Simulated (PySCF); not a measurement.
# wB97X/def2-SVPD run of C2H2BrN (bromoacetonitrile)

What is the energy change on altering one bond length of C2H2BrN (bromoacetonitrile) at wB97X/def2-SVPD? 

Program for the calculation: PySCF 2.14.0.

## Step 1: The molecule

C2H2BrN: 6 atoms, total charge 0, spin state singlet. As SMILES, `N#CCBr`. The coordinates come from a PBE0-D4/def2-TZVP relaxation.

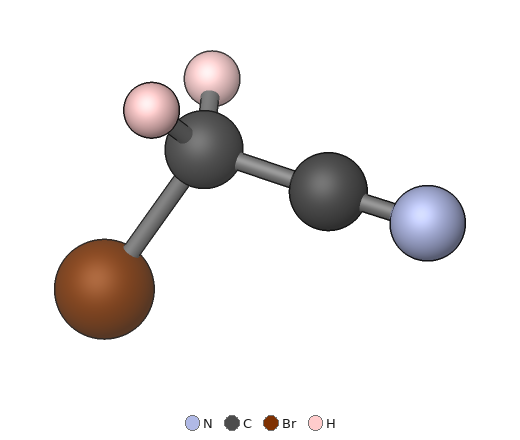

The structure, seen from a chosen angle (nitrogen light blue, carbon dark grey, bromine brown, hydrogen pink).

## Step 2: The energy at wB97X/def2-SVPD

File calc.py:

```python
# N#CCBr
from pyscf import gto, dft

molecule = gto.M(
    atom='''
N      0.880990    -3.698383     1.580189
C      0.515706    -1.710202     0.786693
C      0.097321     0.803889    -0.188217
Br    -2.941737     0.954690    -2.233278
H      1.665983     1.384035    -1.385169
H     -0.138706     2.145217     1.352666
''',
    max_memory=1860,
    verbose=3,
    unit='bohr',
    spin=0,
    basis='def2-svpd',
)

ks = dft.RKS(molecule)
ks.xc = 'wb97x'
ks.grids.level = 5
ks.conv_tol = 1e-10
ks.kernel()
if not ks.converged:
    ks = ks.newton().run(ks.mo_coeff, ks.mo_occ)

etot = ks.e_tot
print('Final energy', etot)
```

Started as:

```sh
$ OMP_NUM_THREADS=1 python calc.py
```

What it wrote:

```text
converged SCF energy = -2705.88538300292
Final energy -2705.8853830029216
```

It took 34 s on 1 thread of Intel Xeon Platinum 8488C (Sapphire Rapids), shared host; peak memory 0.65 GiB.

## Step 3: The distorted shape at the same level

File start.xyz:

```xyz
6
C2H2BrN
N      0.576900    -2.622301     1.094150
C      0.383600    -1.570201     0.674250
C      0.051500     0.425400    -0.099600
Br    -1.556700     0.505200    -1.181800
H      0.881600     0.732400    -0.733000
H     -0.073400     1.135200     0.715800
```

File input.py:

```python
from pyscf import gto, dft

molecule = gto.Mole()
molecule.atom = 'start.xyz'
molecule.charge = 0
molecule.spin = 0
molecule.max_memory = 1860
molecule.verbose = 4
molecule.basis = 'def2-svpd'
molecule.build()

calc0 = dft.RKS(molecule, xc='wb97x')
calc0.conv_tol = 1e-10
calc0.grids.level = 5
calc0.kernel()
if not calc0.converged:
    calc0 = calc0.newton().run(calc0.mo_coeff, calc0.mo_occ)

energy = calc0.e_tot
print('E(%s) = %.9f' % ('WB97X', energy))
```

Started as:

```sh
$ OMP_NUM_THREADS=1 python input.py
```

What it wrote:

```text
PySCF version 2.14.0

[INPUT] num. atoms = 6
[INPUT] num. electrons = 56
[INPUT] charge = 0
[INPUT] spin (= nelec alpha-beta = 2S) = 0
[INPUT] symmetry False subgroup None
[INPUT] Mole.unit = angstrom
[INPUT] Symbol           X                Y                Z      unit          X                Y                Z       unit  Magmom
[INPUT]  1 N      0.576900000000  -2.622301000000   1.094150000000 AA    1.090183001262  -4.955430706173   2.067643839193 Bohr   0.0
[INPUT]  2 C      0.383600000000  -1.570201000000   0.674250000000 AA    0.724898941383  -2.967249850518   1.274147839488 Bohr   0.0
[INPUT]  3 C      0.051500000000   0.425400000000  -0.099600000000 AA    0.097320895415   0.803889493390  -0.188216722007 Bohr   0.0
[INPUT]  4 Br    -1.556700000000   0.505200000000  -1.181800000000 AA   -2.941736658110   0.954689638130  -2.233278334011 Bohr   0.0
[INPUT]  5 H      0.881600000000   0.732400000000  -0.733000000000 AA    1.665982551417   1.384035413631  -1.385169249306 Bohr   0.0
[INPUT]  6 H     -0.073400000000   1.135200000000   0.715800000000 AA   -0.138705897543   2.145217096606   1.352665959964 Bohr   0.0

nuclear repulsion = 179.473347999668
number of shells = 47
number of NR pGTOs = 193
number of NR cGTOs = 117
basis = def2-svpd
ecp = {}

******** <class 'pyscf.dft.rks.RKS'> ********
method = RKS
initial guess = minao
damping factor = 0
level_shift factor = 0
DIIS = <class 'pyscf.scf.diis.CDIIS'>
diis_start_cycle = 1
diis_space = 8
diis_damp = 0
SCF conv_tol = 1e-10
SCF conv_tol_grad = None
SCF max_cycles = 50
direct_scf = True
direct_scf_tol = 1e-13
XC library pyscf.dft.libxc version 7.0.0
    S. Lehtola, C. Steigemann, M. J.T. Oliveira, and M. A.L. Marques.,  SoftwareX 7, 1–5 (2018)
XC functionals = wb97x
radial grids:
    Treutler-Ahlrichs [JCP 102, 346 (1995); DOI:10.1063/1.469408] (M4) radial grids

becke partition: Becke, JCP 88, 2547 (1988); DOI:10.1063/1.454033
pruning grids: <function nwchem_prune>
grids dens level: 5
symmetrized grids: False
atomic radii adjust function: <function treutler_atomic_radii_adjust>
small_rho_cutoff = 0
Set gradient conv threshold to 1e-05
Initial guess from minao.
tot grids = 219888
init E= -2704.69751885472
  HOMO = -0.344102329369776  LUMO = -0.0940148860370473  gap/eV = 6.80523
cycle= 1 E= -2705.64824295709  delta_E= -0.951  |g|= 0.64  |ddm|= 2.74
  HOMO = -0.350808315889306  LUMO = -0.161808886491712  gap/eV = 5.14294
cycle= 2 E= -2705.53001983667  delta_E= 0.118  |g|= 1.01  |ddm|= 1.53
  HOMO = -0.420244856444386  LUMO = -0.061062906608675  gap/eV = 9.77384
cycle= 3 E= -2705.77086440018  delta_E= -0.241  |g|= 0.0874  |ddm|= 0.954
  HOMO = -0.419349699849878  LUMO = -0.0420834032340207  gap/eV = 10.26594
cycle= 4 E= -2705.77253902084  delta_E= -0.00167  |g|= 0.0617  |ddm|= 0.147
  HOMO = -0.419347994248008  LUMO = -0.0408013444704527  gap/eV = 10.30078
cycle= 5 E= -2705.77363845471  delta_E= -0.0011  |g|= 0.0126  |ddm|= 0.0762
  HOMO = -0.420114786080975  LUMO = -0.0403908003282245  gap/eV = 10.33282
cycle= 6 E= -2705.77372145393  delta_E= -8.3e-05  |g|= 0.0041  |ddm|= 0.0244
  HOMO = -0.420168562008119  LUMO = -0.0404682318203822  gap/eV = 10.33217
cycle= 7 E= -2705.7737381531  delta_E= -1.67e-05  |g|= 0.000951  |ddm|= 0.0141
  HOMO = -0.420377797948866  LUMO = -0.0404956250833739  gap/eV = 10.33712
cycle= 8 E= -2705.77373910635  delta_E= -9.53e-07  |g|= 0.000361  |ddm|= 0.00356
  HOMO = -0.420383690787861  LUMO = -0.0405225717979962  gap/eV = 10.33655
cycle= 9 E= -2705.77373917329  delta_E= -6.69e-08  |g|= 9.27e-05  |ddm|= 0.00083
  HOMO = -0.420383892615719  LUMO = -0.040504231580115  gap/eV = 10.33705
cycle= 10 E= -2705.77373918235  delta_E= -9.06e-09  |g|= 3.46e-05  |ddm|= 0.000322
  HOMO = -0.420386736455228  LUMO = -0.0405104253516413  gap/eV = 10.33696
cycle= 11 E= -2705.77373918352  delta_E= -1.17e-09  |g|= 1.41e-05  |ddm|= 0.000113
  HOMO = -0.420386664718889  LUMO = -0.0405071739089995  gap/eV = 10.33705
cycle= 12 E= -2705.77373918361  delta_E= -9.69e-11  |g|= 1.09e-05  |ddm|= 3.48e-05
  HOMO = -0.420386608372412  LUMO = -0.0405083130790973  gap/eV = 10.33701
cycle= 13 E= -2705.77373918365  delta_E= -4e-11  |g|= 2.01e-06  |ddm|= 2.04e-05
  HOMO = -0.420386499682386  LUMO = -0.0405080848448485  gap/eV = 10.33702
Extra cycle  E= -2705.77373918366  delta_E= -5.91e-12  |g|= 2.31e-06  |ddm|= 5.53e-06
converged SCF energy = -2705.77373918366
E(WB97X) = -2705.773739184
```

It took 38 s on 1 thread of Intel Xeon Platinum 8488C (Sapphire Rapids), shared host; peak memory 0.65 GiB.

## Step 4: Outcome

At wB97X/def2-SVPD:

| quantity | value |
| --- | --- |
| first shape: total energy | -2705.88538 Eh |
| first shape: dipole moment | 3.35 D |
| first shape: HOMO energy | -11.19 eV |
| first shape: LUMO energy | 0.57 eV |
| first shape: HOMO–LUMO gap | 11.76 eV |
| distorted shape: total energy | -2705.77374 Eh |
| distorted shape: dipole moment | 4.99 D |
| distorted shape: HOMO energy | -11.44 eV |
| distorted shape: LUMO energy | -1.10 eV |
| distorted shape: HOMO–LUMO gap | 10.34 eV |
| energy change with the C2–C3 bond stretched from 1.444 to 2.166 Å | 3.038 eV |

In words: One bond (distorted shape) is far stretched, which a spin-restricted single reference describes badly; a broken-symmetry solution may lie lower. With the C2–C3 bond stretched from 1.444 to 2.166 Å the energy rises by 3.04 eV (70 kcal/mol). The first shape isn't relaxed at this level, so the change isn't measured from a minimum. A restricted reference can't describe the breaking bond well at this length. Mulliken charges (first shape) run from -0.21 on C3 to +0.08 on H5; in a basis this large or diffuse they mean little.
